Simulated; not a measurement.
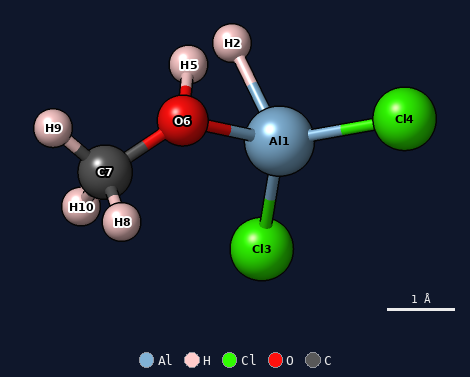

Figure 1. The structure as given in the input (ball-and-stick view, seen at a tilt; atoms are numbered from 1 in the order of the input). Sticks mark near contacts. Bond lengths as drawn: Al–Cl 2.08 to 2.09 Å, Al–H 1.75 Å, Al–O 1.80 Å, C–H 1.09 Å, C–O 1.42 Å and H–O 1.25 Å.

Run report: CH5AlCl2O, single-point calculation

- system: CH5AlCl2O
- method: RKS PBE0-D4/def2-TZVPP

The geometry is a transition state. The reaction was set up to form Al1–O6 and H2–H5 and to break Al1–H2 and H5–O6 (atoms counted from 1 in the order of the input); sticks are drawn by distance alone. The geometry comes from this level: PBE0-D4/def2-TZVP.

Output
```
Functional definition: PBE0
  name "PBE0"
  cite "Adamo & Barone, J. Chem. Phys. 110, 6158 (1999) doi:10.1063/1.478522"
  cite "Perdew, Burke & Ernzerhof, Phys. Rev. Lett. 77, 3865 (1996) doi:10.1103/PhysRevLett.77.3865"
  parent pbe
  parameter a = 0.25
  parameter kappa = 0.804
  parameter beta = 0.06672455060314922
  exchange = (1 - a)*pbe_x(kappa = kappa, mu = beta*pi^2/3) + a*exact_x
  correlation = pbe_c(beta = beta)
1576 factors; their error is unknown
mean field evaluation 1: about -34793.9378 eV, gradient 5.0e1 eV
mean field evaluation 2: about -34787.1523 eV, gradient 7.9e1 eV
mean field evaluation 4: about -34798.7476 eV, gradient 3.0e0 eV
mean field evaluation 8: about -34798.7625 eV, gradient 4.8e-2 eV
mean field evaluation 16: about -34798.8342 eV, gradient 3.1e-5 eV
mean field -34798.83416467 eV, -1278.8335680545 hartree, gradient 3.1e-5 eV, S^2 0.000000; 0 other end points of the search recorded, 0 dependent functions left out
reference -34798.83419803 eV, -1278.8335692806 hartree; 33, 33 occupied and 225, 225 virtual orbitals, 1576 factors
Total energy: -34799.03748429 eV, -1278.8410399129 hartree
```

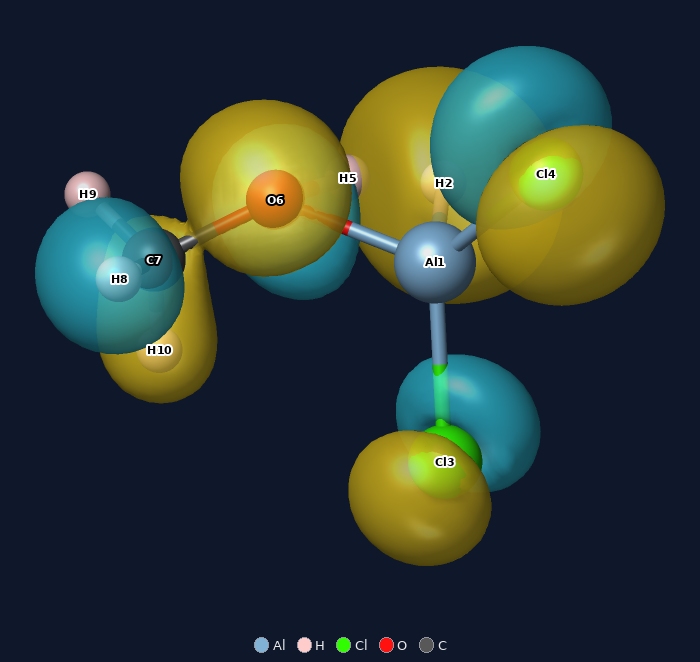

Figure 2. The HOMO at ±0.08 Å⁻³ᐟ² (yellow and cyan are the two phases), seen at a tilt. By Hirshfeld shares it lies mainly on O6 (25 %), H2 (20 %), Cl4 (20 %) and Al1 (10 %). Its energy is −8.68 eV.

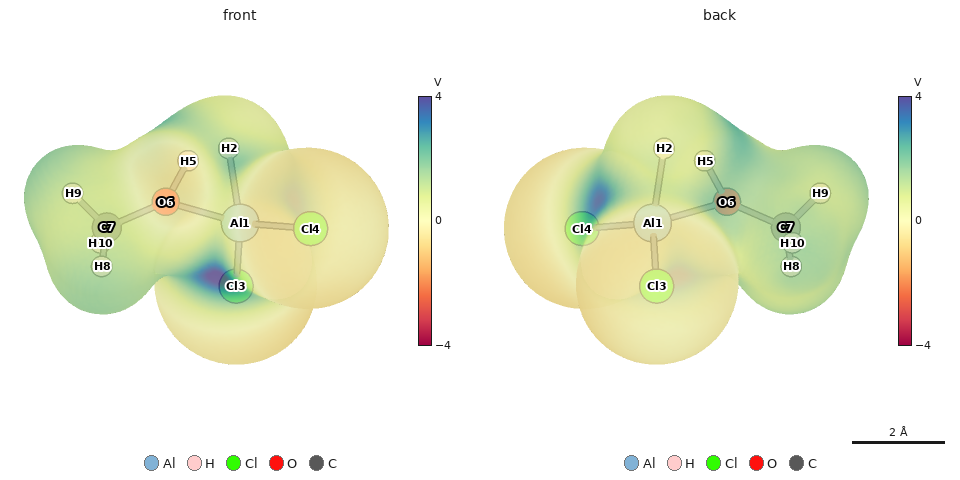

Figure 3. The molecular electrostatic potential painted on the density surface at 0.004 e/bohr³, seen at a tilt and from behind; the colour scale runs from red (negative) to blue (positive). A positive charge is drawn to the negative regions and a negative charge to the positive ones.

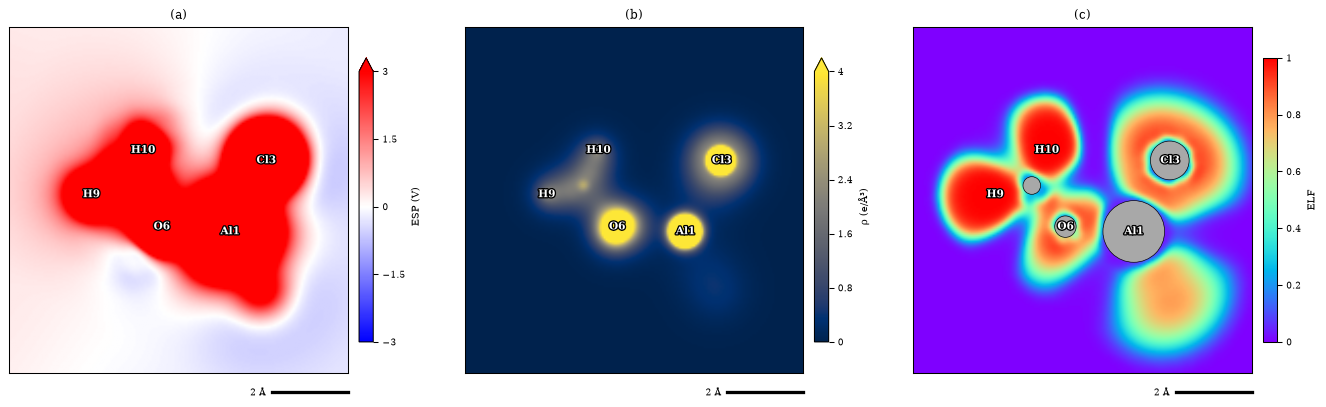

Figure 4. (a) electrostatic potential; (b) total electron density; (c) ELF on the plane of atoms Cl3, Al1 and O6. Grey discs, where drawn, cover atomic cores. Al–Cl (2.09 Å): ρ is about 0.75 e/Å³ halfway; the ELF peaks at about 0.85 in the valence shell of Cl, 0.8 Å from its nucleus, and is about 0.80 at the midpoint.

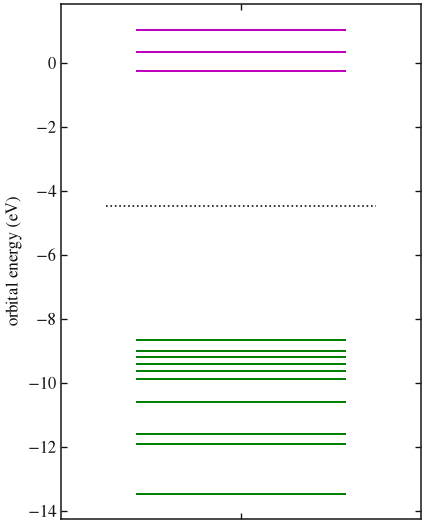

Figure 5. Orbital energies near the frontier; the dotted line parts filled from empty levels, and levels within 0.02 eV of each other stand side by side. Highest filled −8.68 eV, lowest empty −0.26 eV, 8.42 eV apart.

This output came from the following input.

Input file
```yaml
crystal:
  periodic: [false, false, false]
  atoms:
    - {symbol: Al, position_ang: [-1.371042, 0.381596, -0.187804]}
    - {symbol: H, position_ang: [-1.572164, -1.104734, 0.716096]}
    - {symbol: Cl, position_ang: [-1.368375, 0.018308, -2.249469]}
    - {symbol: Cl, position_ang: [-2.515600, 1.943428, 0.583323]}
    - {symbol: H, position_ang: [-0.563720, -0.846372, 0.817017]}
    - {symbol: O, position_ang: [0.232922, 0.084600, 0.576873]}
    - {symbol: C, position_ang: [1.533684, -0.091621, 0.035977]}
    - {symbol: H, position_ang: [1.953830, 0.887235, -0.201200]}
    - {symbol: H, position_ang: [2.164539, -0.575062, 0.782607]}
    - {symbol: H, position_ang: [1.506026, -0.697478, -0.873320]}
basis:
  gaussian: {orbitals: def2-TZVPP}
hamiltonian: {xc: pbe0, dispersion: d4}
output: {orbitals: {seedname: orbitals}}
```

Command:
```bash
dft run in.yaml --threads 8 --pin off --events-out ev --progress --plain --max-ram 19148MiB
```

Results in brief

| quantity | value |
| --- | --- |
| outcome | converged |
| total energy | −34799.0375 eV |
| mean-field energy | −34798.8342 eV |
| dispersion energy | −0.2033 eV |
| SCF solution under orbital rotations | stable |
| HOMO | −8.68 eV |
| LUMO | −0.26 eV |
| hardware | 8 threads of Arm Neoverse V1, 23 GiB of memory available, shared host |
| wall time | 2.9 s (CPU time 19 s) |
| peak memory | 0.78 GiB |
